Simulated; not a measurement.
# K2RbCoF6 (Fm-3m): G0W0 against the exchange fraction of its start, part 2 of 2

Aim: G0W0 for K2RbCoF6 (Fm-3m) as the exact-exchange fraction of the start is raised.

G0W0 on a series of starts, plane waves, PAW. Known limits of the many-body steps: not at the basis limit; no spin polarisation; d states lean on the start; no spin-orbit coupling; coarse k mesh.

So far. Step 5 (Start PBE with 35 % screened exact exchange): Against the run with 2×2×2 mesh, 748 empty bands, screening to 150 eV, PAW set soft_1 files on PBE with 30 % screened exact exchange, the gap moves by +0.44 eV, while the start moved by +0.79 eV.

In doubt: one-shot GW on d or f shells is unsure, so the values of those runs are not to be relied on.

### Step 6. Start PBE with 40 % screened exact exchange

This step: G0W0 on PBE with a share 0.4 of screened exact exchange (omega 0.2078 1/A), plane waves, PAW; PAW set soft_1.

Contents of input.yaml:

```yaml
crystal:
  lattice:
    - [0.0, 4.4773684629, 4.4773684629]
    - [4.4773684629, 0.0, 4.4773684629]
    - [4.4773684629, 4.4773684629, 0.0]
  atoms:
    - { symbol: K, position: [0.75, 0.75, 0.75] }
    - { symbol: K, position: [0.25, 0.25, 0.25] }
    - { symbol: Rb, position: [0.5, 0.5, 0.5] }
    - { symbol: Co, position: [0.0, 0.0, 0.0] }
    - { symbol: F, position: [0.791258, 0.208742, 0.208742] }
    - { symbol: F, position: [0.208742, 0.208742, 0.791258] }
    - { symbol: F, position: [0.208742, 0.791258, 0.791258] }
    - { symbol: F, position: [0.208742, 0.791258, 0.208742] }
    - { symbol: F, position: [0.791258, 0.208742, 0.791258] }
    - { symbol: F, position: [0.791258, 0.791258, 0.208742] }
kpoints:
  mp_grid: { grid: [2, 2, 2] }
hamiltonian:
  xc:
    exchange: pbe
    correlation: pbe
    exx: { coeff: 0.4, omega: 0.2078 }
  pseudopotentials: { kind: paw, paw: { folder: soft_1 } }
scf:
  occupations: { method: fixed }
gw:
  n_empty_bands: 748
  ecut_chi: 150.0
  qp_bands: [v3, c3]
  qp_kpoints: band_edges
  screening: { model: contour_deformation }
```

Launch:

```console
dft run input.yaml --threads 2 --pin off --max-ram 92160MiB --backend cuda --events-out ev --progress --plain --runs-dir out --devices 1 --max-vram 13GiB
```

Numbers of over 12 decimals in the logs are rounded to 6 here.

The log of the run:

```text
exact exchange: scf.exx.singularity resolves to wigner_seitz, which cuts the screened interaction at the faces of the exchange supercell's Wigner-Seitz cell, so that each pair interacts once, at the shortest of its separations (the periodic images that this leaves out come, for a point-like exchange hole, to about 0.001 eV on a filled level). The cut falls within the interaction's reach, and what an exchange supercel [...]
GPUs: using 1 of 1 available (devices: 1).
[...]
1    41     -0.8741   -39.7793     5.9756   -34.2184  0.8011    -0.4608    -0.4593  root
     1    42     -0.8441   -39.7991     5.9727   -34.2364  0.8013    -0.4356    -0.4341  root
[...]
2    43     -0.7908   -39.8199     5.9643   -34.2612  0.8017    -0.3866    -0.3852  root
     2    44      6.9705   -21.4511    -5.8991   -28.7678  0.8029     8.4055     8.3879  root
     2    45      7.0565   -22.1031    -5.9647   -29.5196  0.7990     8.5272     8.5083  root
     2    46     10.3183    -5.1483    -2.5739    -8.6557  0.9083    11.2551    11.2518  root
[key lines of the parts left out:]
Free energy (F): -16330.690151 eV
Fermi energy:    -0.790789 eV
```

The job ended after 46 s (1 × NVIDIA H100 80GB HBM3 (shared by 6 runs) with 2 threads of AMD EPYC 7R13 (Zen 3), shared host; peak memory 1.7 GiB).

This step gave:

```
bands summed                                 : 791
RPA ε∞ on this mesh (eigenvalues)            : 1.769, 1.769, 1.769
plane waves in the screening matrix          : 725
G0W0 gap on the mesh                         : 8.773 eV
k of the valence top                         : 0, -0.5, -0.5
k of the conduction bottom                   : 0, -0.5, -0.5
starting gap on the mesh                     : 7.761 eV
least direct G0W0 gap on the computed points : 8.773 eV
```

Against the run with 2×2×2 mesh, 748 empty bands, screening to 150 eV, PAW set soft_1 files on PBE with 35 % screened exact exchange, the gap moves by +0.43 eV, while the start moved by +0.79 eV.

### Step 7. Start PBE with 75 % screened exact exchange

This step: G0W0 on PBE with a share 0.75 of screened exact exchange (omega 0.2078 1/A), plane waves, PAW; PAW set soft_1.

Changes to input.yaml since step 6:

```diff
@@ -22,3 +22,3 @@
     correlation: pbe
-    exx: { coeff: 0.4, omega: 0.2078 }
+    exx: { coeff: 0.75, omega: 0.2078 }
   pseudopotentials: { kind: paw, paw: { folder: soft_1 } }
```

The log of the run:

```text
[...]
GPUs: using 1 of 1 available (devices: 1).
[...]
GPU FFT provider: cuFFT
GPU libraries: cuBLAS 13.8.2, cuFFT 12.4.0, cuSOLVER 12.3.4
Crystal: 10 atoms, lattice volume = 179.514 Å³
Basis set: ecut = 420 eV, 3479 PW (Γ)
Bands: 53, of which v1, the nominal top of the filled ones, is band 43 counted from 1 (42 counted from 0)
Symmetry: 48 space group operations
[...]
k-points: 3 of 8
[...]
1    41     -3.8598   -31.8600     3.7781   -29.5282  0.8670    -2.4216    -2.4135  root
     1    42     -3.8554   -31.8149     3.7534   -29.4947  0.8674    -2.4302    -2.4223  root
[...]
2    43     -3.7981   -31.9812     3.7856   -29.6534  0.8669    -2.3485    -2.3403  root
     2    44      8.9196   -19.4136    -5.2679   -24.6428  0.8546     8.8810     8.8810  root
     2    45      9.0536   -20.5712    -5.4178   -25.9464  0.8489     9.0111     9.0110  root
     2    46     10.9807    -4.6004    -2.2661    -7.4832  0.9326    11.5981    11.5972  root
[key lines of the parts left out:]
Free energy (F): -16335.816932 eV
Fermi energy:    -3.792904 eV
```

Run time: 49 s. Hardware: 1 × NVIDIA H100 80GB HBM3 (shared by 6 runs) with 2 threads; peak memory 1.6 GiB; 55 s of CPU time.

Numbers from this step:

```
bands summed                                 : 791
RPA ε∞ on this mesh (eigenvalues)            : 1.585, 1.585, 1.585
plane waves in the screening matrix          : 725
G0W0 gap on the mesh                         : 11.21 eV
k of the valence top                         : 0, 0, 0
k of the conduction bottom                   : 0, -0.5, -0.5
starting gap on the mesh                     : 12.62 eV
least direct G0W0 gap on the computed points : 11.22 eV
```

Against the run with 2×2×2 mesh, 748 empty bands, screening to 150 eV, PAW set soft_1 files on PBE with 40 % screened exact exchange, the gap moves by +2.44 eV, while the start moved by +4.86 eV.

### Step 8. The series

All with 2×2×2 mesh, 748 empty bands, screening to 150 eV, PAW set soft_1 files. The hybrids mix exact exchange into PBE, at short range alone; the row at zero is PBE. Times are wall times on 1 × NVIDIA H100 80GB HBM3 (shared by 6 runs) with 2 threads of AMD EPYC 7R13 (Zen 3), shared host, good to a factor of about two.

```csv
exact-exchange fraction,starting gap (eV),G0W0 gap (eV),shift (eV),mean RPA ε∞,time
0,1.57,5.02,+3.45,2.18,10 s
0.1,3.07,6.04,+2.98,2.04,39 s
0.3,6.19,7.91,+1.72,1.84,44 s
0.35,6.97,8.35,+1.37,1.81,44 s
0.4,7.76,8.77,+1.01,1.77,46 s
0.75,12.62,11.21,−1.40,1.58,49 s
```

How the two edges are built up, in eV (the quasiparticle level is the starting level plus Σx plus Σc less Vxc):

```csv
run,edge,start,Σx,Σc,Vxc,Z,QP
PBE,valence top,3.88,-42.26,8.12,-33.04,0.70,2.79
PBE,conduction bottom,5.44,-23.34,-6.24,-31.94,0.73,7.80
PBE with 75 % screened exact exchange,valence top,-3.79,-32.00,3.79,-29.67,0.87,-2.33
PBE with 75 % screened exact exchange,conduction bottom,8.92,-19.41,-5.27,-24.64,0.85,8.88
```

For a hybrid start, Vxc holds its share of exact exchange. Where G0W0 reorders the edges (PBE with 75 % screened exact exchange), the two states listed lie further apart at the start than the starting gap.

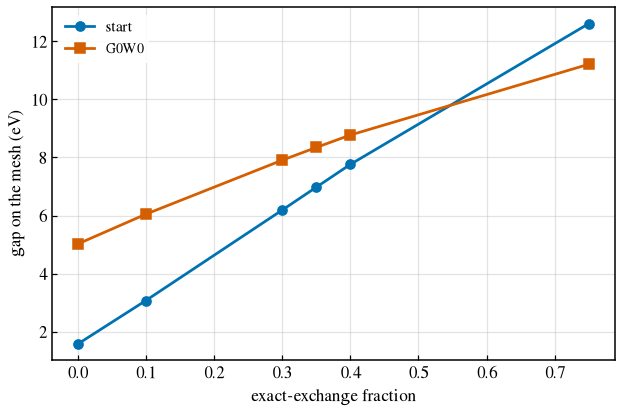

Starting and G0W0 gaps against the exact-exchange fraction.

### Step 9. Summary of results

| Item | Value |
| --- | --- |
| PBE | start 1.57 eV, G0W0 5.02 eV |
| PBE with 10 % screened exact exchange | start 3.07 eV, G0W0 6.04 eV |
| PBE with 30 % screened exact exchange | start 6.19 eV, G0W0 7.91 eV |
| PBE with 35 % screened exact exchange | start 6.97 eV, G0W0 8.35 eV |
| PBE with 40 % screened exact exchange | start 7.76 eV, G0W0 8.77 eV |
| PBE with 75 % screened exact exchange | start 12.62 eV, G0W0 11.21 eV |
| known limits | not at the basis limit; no spin polarisation; d states lean on the start; no spin-orbit coupling; coarse k mesh |

What this shows: From 0 to 0.75 the starting gap changes by +11.05 eV and the G0W0 gap by +6.20 eV, while the mean ε∞ goes from 2.18 to 1.58. Bands and cutoff are finite, so the gap is not at the basis limit. The miss can reach some tenths of an eV and take either sign; the mesh is an error of its own. The 2×2×2 mesh is coarse for this cell (its supercell is 13 Å along the shortest edge). The RPA ε∞ on it, from the PBE start, is 2.18; such meshes misread the long-range screening, most where the gap is narrow. The runs have no spin polarisation. For a closed low-spin shell that is the natural state; where a d or f shell is open it is a constraint, and the gap is then not the crystal's own. With d states at the gap, one-shot GW leans hard on its start. The many-body steps are scalar-relativistic: spin-orbit coupling is not in them.

[Paths, hosts, dates, memory and timing lines, banners, echoed tables and standing remarks are left out of the program output.]

[Logs are printed without paths, hosts, clocks, repeated set-up lines and the standing remarks that a program may print on its own settings, such as how far it seeks lower states.]

[Runs of the session that timed out or met a known fault of the program may be left out.]

[Cells called generated may have been cut or substituted from an entry of the Crystallography Open Database or the Materials Project.]

[Hosts, paths, dates, database ids (printed as entryN), source tags and the programs' standing remarks are cut or masked in the printed files.]
